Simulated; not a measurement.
# Si(001) (P6_3/mmc bulk, slab 11 Å thick) with one As in place of Si in a 2 × 2 cell: what a tunnelling microscope would see

The task: relax Si(001) (P6_3/mmc bulk, slab 11 Å thick) with one As in place of Si in a 2 × 2 cell and compute the vacuum tail of its states by energy, as an STM tip samples it.

Method: DFT PBE, scalar-relativistic, plane waves, PAW.

### 1 The structure to begin with

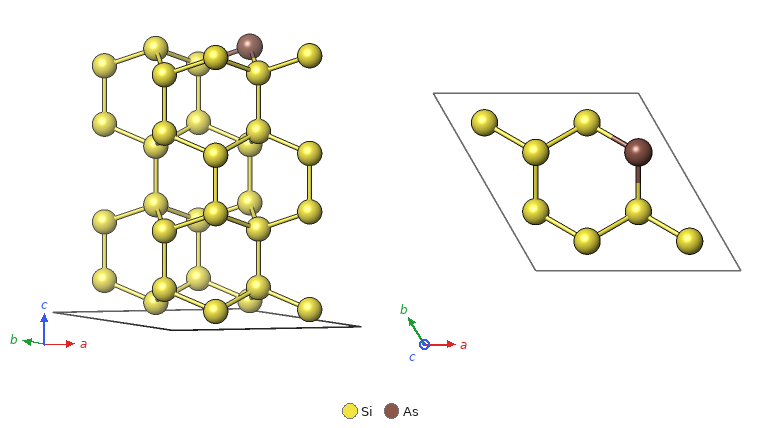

Start, viewed from the side (left, normal up) and from above (right); silicon yellow, arsenic brown; 1×1 surface cells, with atoms on the cell's edges repeated; the outline under the slab is one cell, and the vacuum is left out.

Coordinates:

```xyz
32
Lattice="7.6626 0.0000 0.0000 -3.8313 6.6360 0.0000 0.0000 0.0000 30.2970" Properties=species:S:1:pos:R:3 pbc="T T T"
Si    1.9157    1.1060   10.0000
Si    0.0000    4.4240   10.0000
Si    5.7470    1.1060   10.0000
Si    3.8313    4.4240   10.0000
Si    0.0000    2.2120   10.7980
Si   -1.9157    5.5300   10.7980
Si    3.8313    2.2120   10.7980
Si    1.9157    5.5300   10.7980
Si    0.0000    2.2120   13.1663
Si   -1.9157    5.5300   13.1663
Si    3.8313    2.2120   13.1663
Si    1.9157    5.5300   13.1663
Si    1.9157    1.1060   13.9643
Si    0.0000    4.4240   13.9643
Si    5.7470    1.1060   13.9643
Si    3.8313    4.4240   13.9643
Si    1.9157    1.1060   16.3326
Si    0.0000    4.4240   16.3326
Si    5.7470    1.1060   16.3326
Si    3.8313    4.4240   16.3326
Si    0.0000    2.2120   17.1307
Si   -1.9157    5.5300   17.1307
Si    3.8313    2.2120   17.1307
Si    1.9157    5.5300   17.1307
Si    0.0000    2.2120   19.4989
Si   -1.9157    5.5300   19.4989
Si    3.8313    2.2120   19.4989
Si    1.9157    5.5300   19.4989
Si    1.9157    1.1060   20.2970
Si    0.0000    4.4240   20.2970
Si    5.7470    1.1060   20.2970
As    3.8313    4.4240   20.2970
```

Slab cut from the bulk at the bulk's listed lattice constants, lower half held.

### 2 Relaxing the atoms

The input, input.yaml:

```yaml
crystal:
  lattice:
    - [7.66263492, 0.0, 0.0]
    - [-3.83131746, 6.6360365, 0.0]
    - [0.0, 0.0, 30.2969634412]
  atoms:
    - { symbol: Si, position: [0.333333335, 0.16666667, 0.3300660814] }
    - { symbol: Si, position: [0.333333335, 0.66666667, 0.3300660814] }
    - { symbol: Si, position: [0.833333335, 0.16666667, 0.3300660814] }
    - { symbol: Si, position: [0.833333335, 0.66666667, 0.3300660814] }
    - { symbol: Si, position: [0.166666665, 0.33333333, 0.3564063675] }
    - { symbol: Si, position: [0.166666665, 0.83333333, 0.3564063675] }
    - { symbol: Si, position: [0.666666665, 0.33333333, 0.3564063675] }
    - { symbol: Si, position: [0.666666665, 0.83333333, 0.3564063675] }
    - { symbol: Si, position: [0.166666665, 0.33333333, 0.4345752619] }
    - { symbol: Si, position: [0.166666665, 0.83333333, 0.4345752619] }
    - { symbol: Si, position: [0.666666665, 0.33333333, 0.4345752619] }
    - { symbol: Si, position: [0.666666665, 0.83333333, 0.4345752619] }
    - { symbol: Si, position: [0.333333335, 0.16666667, 0.4609155481] }
    - { symbol: Si, position: [0.333333335, 0.66666667, 0.4609155481] }
    - { symbol: Si, position: [0.833333335, 0.16666667, 0.4609155481] }
    - { symbol: Si, position: [0.833333335, 0.66666667, 0.4609155481] }
    - { symbol: Si, position: [0.333333335, 0.16666667, 0.5390844519] }
    - { symbol: Si, position: [0.333333335, 0.66666667, 0.5390844519] }
    - { symbol: Si, position: [0.833333335, 0.16666667, 0.5390844519] }
    - { symbol: Si, position: [0.833333335, 0.66666667, 0.5390844519] }
    - { symbol: Si, position: [0.166666665, 0.33333333, 0.5654247381] }
    - { symbol: Si, position: [0.166666665, 0.83333333, 0.5654247381] }
    - { symbol: Si, position: [0.666666665, 0.33333333, 0.5654247381] }
    - { symbol: Si, position: [0.666666665, 0.83333333, 0.5654247381] }
    - { symbol: Si, position: [0.166666665, 0.33333333, 0.6435936325] }
    - { symbol: Si, position: [0.166666665, 0.83333333, 0.6435936325] }
    - { symbol: Si, position: [0.666666665, 0.33333333, 0.6435936325] }
    - { symbol: Si, position: [0.666666665, 0.83333333, 0.6435936325] }
    - { symbol: Si, position: [0.333333335, 0.16666667, 0.6699339186] }
    - { symbol: Si, position: [0.333333335, 0.66666667, 0.6699339186] }
    - { symbol: Si, position: [0.833333335, 0.16666667, 0.6699339186] }
    - { symbol: As, position: [0.833333335, 0.66666667, 0.6699339186] }
basis:
  ecutwfc: 420.0
  fft_grid_basis: typed
kpoints:
  mp_grid: { grid: [6, 6, 1] }
hamiltonian:
  xc: pbe
  pseudopotentials: { kind: paw }
scf:
  occupations: { method: gaussian, width: 0.1 }
output:
  forces: true
  eigenvalues: true
efield:
  axis: 3
  dipole_correction: true
  ramp_width: 0.04
relax:
  adjacent_minimum: "off"
  f_tol: 0.04
  max_steps: 40
  constraints: [{ sites: [0, 1, 2, 3, 4, 5, 6, 7, 8, 9, 10, 11, 12, 13, 14, 15] }]
```

Command:

```
$ dft run input.yaml --threads 4 --pin off --max-ram 8847MiB --backend cpu --events-out ev --progress --plain --runs-dir out
```

Log:

```text
Warning: RAYON_NUM_THREADS=4 ignored (pool sized by the plan → 4); use --threads N
Engine: dft, aarch64-unknown-linux-gnu
Pseudopotentials: kind: paw
Pseudopotential: Si, paw, valence charge 4, recommended cutoff 420 eV (normal), Si.paw
Pseudopotential: As, paw, valence charge 15, recommended cutoff 420 eV (normal), As.paw
Functional definition: PBE
  parameter kappa = 0.804
  parameter beta = 0.06672455060314922
  exchange = pbe_x(kappa = kappa, mu = beta*pi^2/3)
  correlation = pbe_c(beta = beta)
Crystal: 32 atoms, lattice volume = 1540.586 Å³
Basis set: ecut = 420 eV, 30107 PW (Γ), exchange–correlation on 108×108×432 points (8 copies of the dense FFT grid, shifted against one another)
Bands: 102, of which v1, the nominal top of the filled ones, is band 70 counted from 1 (69 counted from 0)
Symmetry: 6 space group operations
Space group: P3m1 (ITA 156), of the structure as read, at distance tolerance 1.2e-4 Å
k-points: 7 of 36 (time reversal used)
Non-local potential: Si, projectors of the file, l = 0: 2, l = 1: 2, l = 2: 2
Non-local potential: As, projectors of the file, l = 0: 2, l = 1: 2, l = 2: 3, l = 3: 1
PAW form: soft (Blöchl's): semilocal exchange-correlation on the pseudo side does not see the compensation charge
PAW one-centre angular grid: Si, 110 points (default); XC on 64 Gauss nodes
PAW one-centre angular grid: As, 590 points (default); XC on 64 Gauss nodes
Initial density: superposition of atomic densities (neutral atoms: chi_scale 0, normalization atom), corrected by the library's trained network
Initial wavefunctions: pseudopotential atomic-orbital guess
Functional: x = pbe(κ = 0.804, μ = 0.2195149727645171), c = pbe(β = 0.06672455060314922)
SCF iter   1: F=—  HF=-24556.744510 eV  |F-HF|=—  |Δ(HF+E_count)|=         —  Δρ=2.91e-3  dr2=2.38e0  ethr=1.77e-3  p=0.005 e·Å  D=6.01e-4 V/Å  ΔV_dip=-0.02 eV  dr2_dipole=1.16e0  V_vac-E_F(+/−)=5.09/5.10 eV  ⟨swp⟩=8.1  Hψ=4019  notcnv=0  defer=28
efield: sawtooth ramp at fractional position 0.9800 (placed from the atoms, in the widest stretch of the axis that holds none; the zero of the levels goes with the place), width 0.0400; the density the first Hamiltonian is built on has a dipole p = 0.005 e·Å; the dipole correction subtracts the counter field D = 6.01e-4 V/Å, which shifts the + side's vacuum level by -0.02 eV against the − side's; the planar-averaged density in the ramp window peaks in size at 2.2e-6 e/Å³
preconditioner: auto → LDOS  [metal: Δε(μ)=0.014 eV  Ē_g=7.552 eV  σ=0.100 eV  W_gap=0.08  n_scr=148 (ndim 8)  ℏωp=10.7 eV  f_vac=0.521  D(μ)=23.25/eV (n_scr^D=98)  β→1.0]
SCF iter   2: F=—  HF=-24556.680055 eV  |F-HF|=—  |Δ(HF+E_count)|=   6.45e-2  Δρ=1.31e-3  dr2=2.63e-1  ethr=1.71e-3  p=-0.031 e·Å  D=-3.61e-3 V/Å  ΔV_dip=0.11 eV  dr2_dipole=3.55e-2  V_vac-E_F(+/−)=5.08/4.97 eV  ⟨swp⟩=1.0  Hψ=826  notcnv=0  defer=34
SCF iter   3: F=—  HF=-24556.668422 eV  |F-HF|=—  |Δ(HF+E_count)|=   1.16e-2  Δρ=6.13e-4  dr2=7.96e-2  ethr=1.89e-4  p=-0.030 e·Å  D=-3.57e-3 V/Å  ΔV_dip=0.11 eV  dr2_dipole=1.84e-4  V_vac-E_F(+/−)=5.04/4.94 eV  ⟨swp⟩=1.4  Hψ=661  notcnv=0  defer=48
SCF iter   4: F=—  HF=-24556.664292 eV  |F-HF|=—  |Δ(HF+E_count)|=   4.13e-3  Δρ=3.85e-4  dr2=2.25e-2  ethr=5.73e-5  p=-0.036 e·Å  D=-4.26e-3 V/Å  ΔV_dip=0.13 eV  dr2_dipole=1.05e-3  V_vac-E_F(+/−)=5.00/4.87 eV  ⟨swp⟩=2.1  Hψ=657  notcnv=0  defer=48
SCF iter   5: F=—  HF=-24556.662215 eV  |F-HF|=—  |Δ(HF+E_count)|=   2.08e-3  Δρ=1.70e-4  dr2=2.45e-3  ethr=1.62e-5  p=-0.041 e·Å  D=-4.78e-3 V/Å  ΔV_dip=0.14 eV  dr2_dipole=1.96e-4  V_vac-E_F(+/−)=4.97/4.83 eV  ⟨swp⟩=2.6  Hψ=984  notcnv=0  defer=56
SCF iter   6: F=—  HF=-24556.661946 eV  |F-HF|=—  |Δ(HF+E_count)|=   2.69e-4  Δρ=7.10e-5  dr2=2.29e-4  ethr=1.76e-6  p=-0.042 e·Å  D=-4.96e-3 V/Å  ΔV_dip=0.15 eV  dr2_dipole=3.94e-6  V_vac-E_F(+/−)=4.97/4.82 eV  ⟨swp⟩=2.0  Hψ=1018  notcnv=0  defer=54
SCF iter   7: F=—  HF=-24556.661950 eV  |F-HF|=—  |Δ(HF+E_count)|=   3.48e-6  Δρ=2.31e-5  dr2=5.82e-5  ethr=1.65e-7  p=-0.043 e·Å  D=-5.02e-3 V/Å  ΔV_dip=0.15 eV  dr2_dipole=1.99e-5  V_vac-E_F(+/−)=4.97/4.81 eV  ⟨swp⟩=2.0  Hψ=911  notcnv=0  defer=54
SCF iter   8: F=-24556.661934 eV  HF=-24556.661951 eV  |F-HF|=1.62e-5  |Δ(HF+E_count)|=   1.04e-6  Δρ=9.96e-6  dr2=1.26e-5  ethr=2.88e-8  p=-0.043 e·Å  D=-5.04e-3 V/Å  ΔV_dip=0.15 eV  dr2_dipole=5.89e-6  V_vac-E_F(+/−)=4.97/4.81 eV  ⟨swp⟩=19.3  Hψ=4685  notcnv=0
SCF 1 converged in 8 iterations: F = -24556.661934 eV  dr2 = 1.26e-5
relax step   1: F+E_penalty+E_count = -24556.66193446 eV  Δ(F+E_penalty+E_count) = +0.000e0 eV  max|allowed force component| = 1.258e0 eV/Å  Δτ_max = 0.0000 Å  (8 SCF iters, dr2 threshold 4.00e-5 eV, accepted)
[... 11 lines left out ...]
relax step   2: F+E_penalty+E_count = -24556.86238127 eV  Δ(F+E_penalty+E_count) = -2.004e-1 eV  max|allowed force component| = 4.404e-1 eV/Å  Δτ_max = 0.1992 Å  (5 SCF iters, dr2 threshold 9.89e-5 eV, accepted)
[... 11 lines left out ...]
relax step   3: F+E_penalty+E_count = -24556.90378588 eV  Δ(F+E_penalty+E_count) = -4.140e-2 eV  max|allowed force component| = 1.946e-1 eV/Å  Δτ_max = 0.1873 Å  (7 SCF iters, dr2 threshold 1.21e-5 eV, accepted)
[... 10 lines left out ...]
relax step   4: F+E_penalty+E_count = -24556.91262825 eV  Δ(F+E_penalty+E_count) = -8.842e-3 eV  max|allowed force component| = 3.277e-2 eV/Å  Δτ_max = 0.0526 Å  (7 SCF iters, dr2 threshold 4.64e-6 eV, accepted)
[... 7 lines left out ...]
relax step   5: F+E_penalty+E_count = -24556.91262880 eV  Δ(F+E_penalty+E_count) = -5.595e-7 eV  max|allowed force component| = 3.279e-2 eV/Å  Δτ_max = 0.0000 Å  (3 SCF iters, accepted)
SCF converged after 3 iterations
Free energy (F): -24556.912629 eV
Harris-Foulkes:  -24556.912629 eV  (|F-HF|=1.47e-8)
Internal energy: -24556.792289 eV  (E = F + TS)
E sigma→0 (E₀):  -24556.852459 eV
Entropy (-TS):   -0.120339 eV (-3.761 meV/atom)
Fermi energy:    -0.161603 eV
Dipole field:    D = 0.001662 V/Å  (p = 0.014152 e·Å, saw-weighted, corrected)
Work function:   Φ+ = 4.7793 eV   Φ− = 4.8297 eV
Levels:          The Fermi level and band energies are counted from a zero that moves with the ramp; work functions are not
--- Per-component energies (eV) ---
  E_band       = -1006.431519
  E_kinetic    = 1335.441084
  E_local      = -59684.169301  (includes V_loc(G=0)·N_el)
  E_nonlocal   = 134.547985
  E_hartree    = 29281.261355
  E_xc         = -1779.536425
  E_vxc        = -1513.439360  (∫ρ·V_xc dr)
  E_paw        = -17727.948532  (= ΣΔE_a)
  E_vpaw       = 158.764963  (= ΣTr[D̂ρ^β])
  E_aug_tail   = 0.000206  (compensation charges beyond the density's cutoff)
  E_efield     = 0.000012  (sawtooth field / dipole correction)
  E_vefield    = -0.103818  (∫n·V_field dr)
  E_ewald      = 23883.611328
  E_smearing   = -0.120339  (= −TS)
  E_closure    = -0.000000  (closes the sum)
  Σ components = -24556.912629   (vs F -24556.912629, Δ=0.00e0)
--- Forces (eV/Å), atoms counted from 1 ---
  atom   1  Si     0.00517787    -0.00298945     0.46660061
  atom   2  Si     0.00000000     0.00597889     0.46660061
  atom   3  Si    -0.00517787    -0.00298945     0.46660061
  atom   4  Si     0.00000000     0.00000000     0.44424664
  atom   5  Si    -0.00000000    -0.00000000    -0.73740050
  atom   6  Si     0.00004628     0.00002672    -0.73968400
  atom   7  Si    -0.00000000    -0.00005344    -0.73968400
  atom   8  Si    -0.00004628     0.00002672    -0.73968400
  atom   9  Si     0.00000000    -0.00000000     0.19918734
  atom  10  Si     0.01087097     0.00627635     0.25910708
  atom  11  Si     0.00000000    -0.01255271     0.25910708
  atom  12  Si    -0.01087097     0.00627635     0.25910708
  atom  13  Si     0.01419495    -0.00819546     0.07435783
  atom  14  Si     0.00000000     0.01639092     0.07435783
  atom  15  Si    -0.01419495    -0.00819546     0.07435783
  atom  16  Si     0.00000000     0.00000000    -0.07087393
  atom  17  Si     0.01151571    -0.00664860     0.00537508
  atom  18  Si     0.00000000     0.01329720     0.00537508
  atom  19  Si    -0.01151571    -0.00664860     0.00537508
  atom  20  Si     0.00000000     0.00000000     0.01357041
  atom  21  Si     0.00000000    -0.00000000    -0.02221416
  atom  22  Si     0.01526747     0.00881468    -0.00650381
  atom  23  Si    -0.00000000    -0.01762936    -0.00650381
  atom  24  Si    -0.01526747     0.00881468    -0.00650381
  atom  25  Si    -0.00000000    -0.00000000     0.01148800
  atom  26  Si    -0.02839593    -0.01639440    -0.00608143
  atom  27  Si     0.00000000     0.03278880    -0.00608143
  atom  28  Si     0.02839593    -0.01639440    -0.00608143
  atom  29  Si     0.01764718    -0.01018860     0.00406517
  atom  30  Si    -0.00000000     0.02037721     0.00406517
  atom  31  Si    -0.01764718    -0.01018860     0.00406517
  atom  32  As    -0.00000000     0.00000000    -0.00961297
  max |Σ_I F_I| component: 1.00e-4 eV/Å
--- Band table (eV; the first three rows and the last of 7) ---
  k-point 0: bands = ["-35.5066", "-35.5066", "-35.4558", "-35.4558", "-35.4366", "-12.1499", "-11.7531", "-11.0677", "-10.2970", "-9.9101", "-9.7624", "-9.7624", "-9.6331", "-9.3128", "-9.3128", "-9.0266", "-8.6839", "-8.6839", "-8.4504", "-7.8977", "-7.8977", "-7.7605", "-7.7587", "-7.7587", "-7.4019", "-7.3518", "-7.3518", "-6.8139", "-6.7171", "-6.7171", "-6.4210", "-6.1319", "-6.1182", "-6.1182", "-4.9292", "-4.0824", "-4.0316", "-4.0316", "-3.1400", "-2.9825", "-2.9825", "-2.8471", "-2.8106", "-2.8106", "-2.7927", "-2.5579", "-2.5579", "-2.4720", "-2.4514", "-2.4296", "-2.4296", "-1.9849", "-1.9849", "-1.9254", "-1.6799", "-1.5142", "-1.5142", "-1.4883", "-1.3316", "-1.3316", "-1.0060", "-1.0060", "-0.5264", "-0.5264", "-0.4561", "-0.4126", "-0.4126", "-0.4001", "-0.3928", "-0.3928", "-0.0562", "-0.0562", "0.3807", "0.6612", "0.6629", "0.6629", "0.9936", "1.0988", "1.0988", "1.3031", "1.4973", "1.5453", "1.5453", "1.7359", "1.9825", "1.9960", "1.9960", "2.2588", "2.2588", "2.3486", "2.3908", "2.3908", "2.6040", "2.6714", "2.7991", "2.7991", "2.8911", "2.8911", "3.1537", "3.4751", "3.4751", "3.7131"]
[... 3 lines left out ...]
--- Relaxed structure (5 steps of the walk, 5 accepted, 0 SCFs on fresh bases) ---
  F+E_penalty+E_count = -24556.91262880 eV   max|allowed force component| = 3.279e-2 eV/Å
  atoms:
    - { symbol: Si, position: [0.33333333333333337, 0.16666666666666663, 0.33006608140000004] }
    - { symbol: Si, position: [0.3333333333333334, 0.6666666666666667, 0.33006608140000004] }
    - { symbol: Si, position: [0.8333333333333333, 0.16666666666666663, 0.33006608140000004] }
    - { symbol: Si, position: [0.8333333333333335, 0.6666666666666667, 0.33006608140000004] }
    - { symbol: Si, position: [0.1666666666666667, 0.33333333333333337, 0.3564063675] }
    - { symbol: Si, position: [0.16666666666666657, 0.8333333333333334, 0.3564063675] }
    - { symbol: Si, position: [0.6666666666666667, 0.33333333333333337, 0.3564063675] }
    - { symbol: Si, position: [0.6666666666666665, 0.8333333333333334, 0.3564063675] }
    - { symbol: Si, position: [0.1666666666666667, 0.33333333333333337, 0.43457526190000006] }
    - { symbol: Si, position: [0.16666666666666657, 0.8333333333333334, 0.43457526190000006] }
    - { symbol: Si, position: [0.6666666666666667, 0.33333333333333337, 0.43457526190000006] }
    - { symbol: Si, position: [0.6666666666666665, 0.8333333333333334, 0.43457526190000006] }
    - { symbol: Si, position: [0.33333333333333337, 0.16666666666666663, 0.4609155481] }
    - { symbol: Si, position: [0.3333333333333334, 0.6666666666666667, 0.4609155481] }
    - { symbol: Si, position: [0.8333333333333333, 0.16666666666666663, 0.4609155481] }
    - { symbol: Si, position: [0.8333333333333335, 0.6666666666666667, 0.4609155481] }
    - { symbol: Si, position: [0.33318896785770474, 0.16681103214229526, 0.5396439617648621] }
    - { symbol: Si, position: [0.3331889678577048, 0.6663779357154095, 0.5396439617648621] }
    - { symbol: Si, position: [0.8336220642845906, 0.16681103214229526, 0.5396439617648621] }
    - { symbol: Si, position: [0.8333333333333335, 0.6666666666666667, 0.5392446740560326] }
    - { symbol: Si, position: [0.1666666666666667, 0.33333333333333337, 0.5664231039169477] }
    - { symbol: Si, position: [0.1658523984148238, 0.8329261992074121, 0.5658746631991242] }
    - { symbol: Si, position: [0.667073800792588, 0.33414760158517615, 0.5658746631991242] }
    - { symbol: Si, position: [0.667073800792588, 0.8329261992074121, 0.5658746631991242] }
    - { symbol: Si, position: [0.1666666666666667, 0.33333333333333337, 0.6465057176575192] }
    - { symbol: Si, position: [0.160465671295898, 0.8302328356479491, 0.6452576957140459] }
    - { symbol: Si, position: [0.669767164352051, 0.3395343287041019, 0.6452576957140459] }
    - { symbol: Si, position: [0.6697671643520509, 0.8302328356479491, 0.6452576957140459] }
    - { symbol: Si, position: [0.3339208564859951, 0.16607914351400488, 0.6681869370882688] }
    - { symbol: Si, position: [0.3339208564859951, 0.6678417129719901, 0.6681869370882688] }
    - { symbol: Si, position: [0.8321582870280098, 0.16607914351400488, 0.6681869370882688] }
    - { symbol: As, position: [0.8333333333333335, 0.6666666666666667, 0.6809558013144138] }
```

Wall time 3.1 min (4 threads of Arm Neoverse V1, shared host); peak memory 3.5 GiB.

Relaxation path:

```csv
step,energy from step 1 (eV/cell),largest force component (eV/Å)
1,0.0000,1.2581
2,-0.2004,0.4404
3,-0.2419,0.1946
4,-0.2507,0.0328
5,-0.2507,0.0328
```

Step 1 is the start.

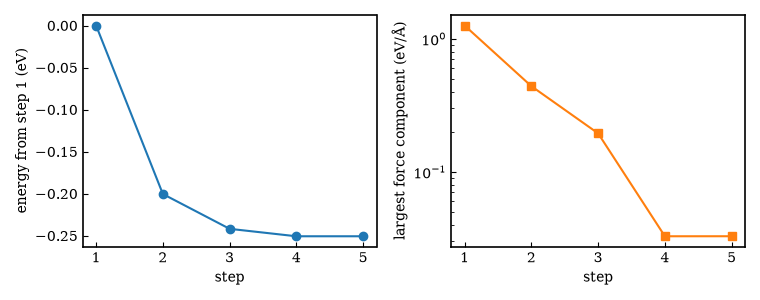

Energy and largest force along the relaxation.

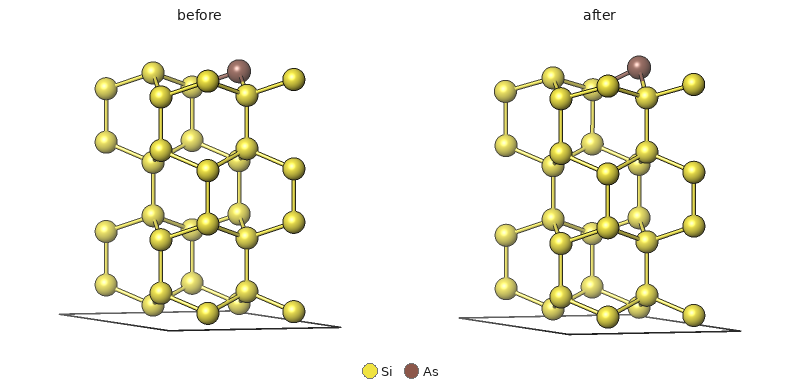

Before and after, at one scale.

A dipole layer in the vacuum cancels the field that periodic copies would set up if the slab's two faces differ.

Atoms 1, 2, 3, 4, 5, 6, 7, 8, 9, 10, 11, 12, 13, 14, 15, 16 (counted from 1; the input counts from 0) are held at their places.

This gives work function 4.78 eV (top face), 4.83 eV (bottom face); dipole along +c 0.014 e·Å per cell.

(Part 1 of 2 ends here.)
